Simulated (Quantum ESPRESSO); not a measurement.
## Energy of KCl along an even scaling of the cell

System: KCl (Fm-3m, 2 atoms in the cell).
Method: Kohn-Sham DFT of a periodic cell, LDA, GBRV 1.5 LDA, no spin polarisation (Quantum ESPRESSO 7.5).

The 7 runs differ only in the geometry, by an even scaling of the cell at fixed fractional positions. The structure derives from an entry of the Crystallography Open Database.

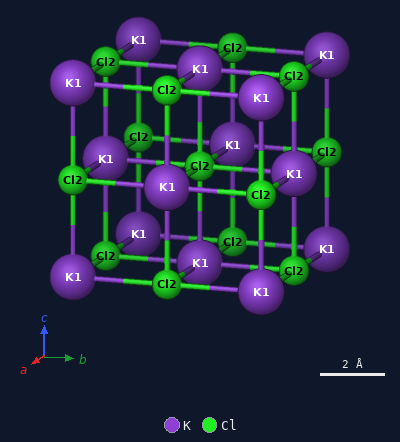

Figure 1. The structure of run 4 (ball-and-stick view of the cell 4 times as large as that of the calculation, set on its symmetry axes, seen slightly off an axis; atoms are numbered from 1 in the order of the input).

**Input of run 4**
```
&CONTROL
  calculation = 'scf'
  prefix = 'pwscf'
  outdir = './tmp'
  pseudo_dir = './pseudo'
  tstress = .true.
  disk_io = 'nowf'
/
&SYSTEM
  ibrav = 0
  nat = 2
  ntyp = 2
  ecutwfc = 45
  ecutrho = 360
  nbnd = 14
  occupations = 'smearing'
  smearing = 'fd'
  degauss = 0.00367493
/
&ELECTRONS
  conv_thr = 4d-10
  electron_maxstep = 120
  mixing_beta = 0.5
/
ATOMIC_SPECIES
K     39.0983 k_lda_v1.4.uspp.F.UPF
Cl    35.4500 cl_lda_v1.4.uspp.F.UPF
CELL_PARAMETERS angstrom
   0.0000000000    3.1464700000    3.1464700000
   3.1464700000    0.0000000000    3.1464700000
   3.1464700000    3.1464700000    0.0000000000
ATOMIC_POSITIONS crystal
K      0.0000000000    0.0000000000    0.0000000000
Cl     0.5000000000    0.5000000000    0.5000000000
K_POINTS automatic
7 7 7 0 0 0
```

Command:
```bash
OMP_NUM_THREADS=1 mpirun -n 2 pw.x -nk 2 -in pw.in > pw.out
```

Run 2 differs from it as follows:
```diff
-   0.0000000000    3.1464700000    3.1464700000
-   3.1464700000    0.0000000000    3.1464700000
-   3.1464700000    3.1464700000    0.0000000000
+   0.0000000000    3.1039449222    3.1039449222
+   3.1039449222    0.0000000000    3.1039449222
+   3.1039449222    3.1039449222    0.0000000000
```

**Results, with one run withheld**

```csv
run,volume per atom (Å³),"free energy per atom, from the lowest run given (meV)",pressure (GPa),gap on the mesh (eV)
1,29.282,0.00,−1.15,4.95
2,29.905,?,?,?
3,30.528,10.38,−1.87,4.81
4,31.151,17.51,−2.16,4.74
5,31.774,25.65,−2.41,4.68
6,32.397,34.78,−2.63,4.62
7,33.020,44.71,−2.82,4.56
```

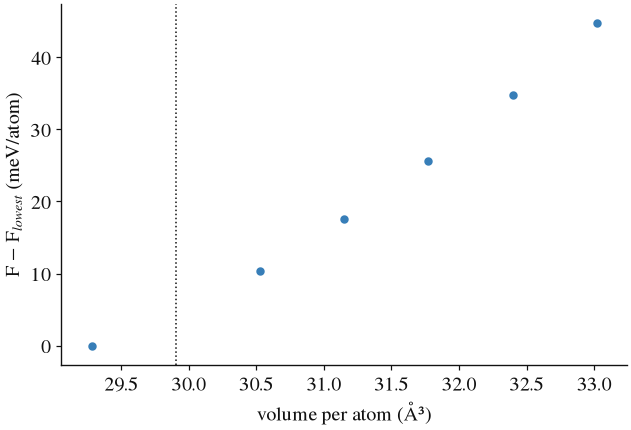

Figure 2. Free energy per atom of the runs given; the dotted line marks run 2.

Fit the runs given and predict run 2.

A cubic polynomial in V^(−2/3) (the Birch–Murnaghan form), fitted to the 6 runs given, misses them by at most 0.02 meV per atom. With x = V^(−2/3) − 0.10065 Å⁻², it reads F = 19.57 − 5948.7 x + 3.6338e+05 x² + 1.3489e+06 x³ (meV per atom). At run 2 it gives 4.50 meV per atom, and the run itself gives 4.53. The slope of the fit gives a pressure −dF/dV of −1.34 GPa there, and the run prints −1.54 GPa. The two needn't agree exactly: the fit is approximate, and the printed stress is taken on a finite basis. The fit has no minimum inside this range. The gap on the mesh goes, without turning, from 4.95 eV in run 1 to 4.56 eV in run 7; run 2 has 4.88 eV. These are gaps of this functional on this mesh, which can miss the band edges; they aren't the measured gap.

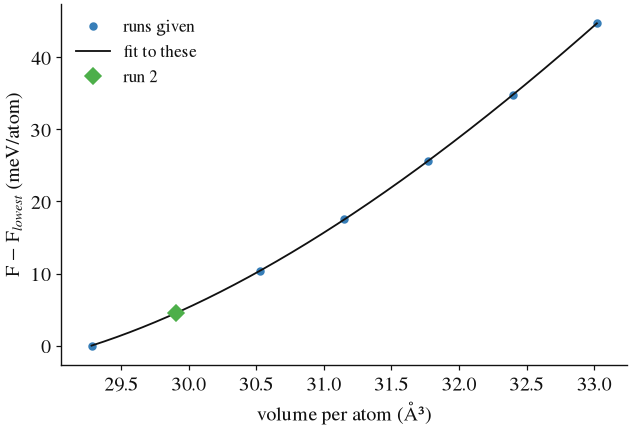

Figure 3. The fit and the withheld run.

**Some lines of the output (run 2)**
```
[...]
     number of k points=    20  Fermi-Dirac smearing, width (Ry)=  0.0037
     total energy              =     -90.52416646 Ry
     total energy              =     -90.54153202 Ry
     total energy              =     -90.54241498 Ry
     total energy              =     -90.54248084 Ry
     total energy              =     -90.54248944 Ry
     total energy              =     -90.54249188 Ry
     total energy              =     -90.54249203 Ry
     total energy              =     -90.54249205 Ry
     the Fermi energy is     3.3438 ev
!    total energy              =     -90.54249205 Ry
     The total energy is F=E-TS. E is the sum of the following terms:
     Computing stress (Cartesian axis) and pressure
          total   stress  (Ry/bohr**3)                   (kbar)     P=      -15.40
```

Notes on the run: negative rho.

Timing: 7 timed runs behind this (LDA single point; inputs of 2 atoms) took 10 to 12 s of wall time each (median 11 s), on 2 MPI ranks of Arm Neoverse V2. The hosts were shared with other jobs, which can slow a run.
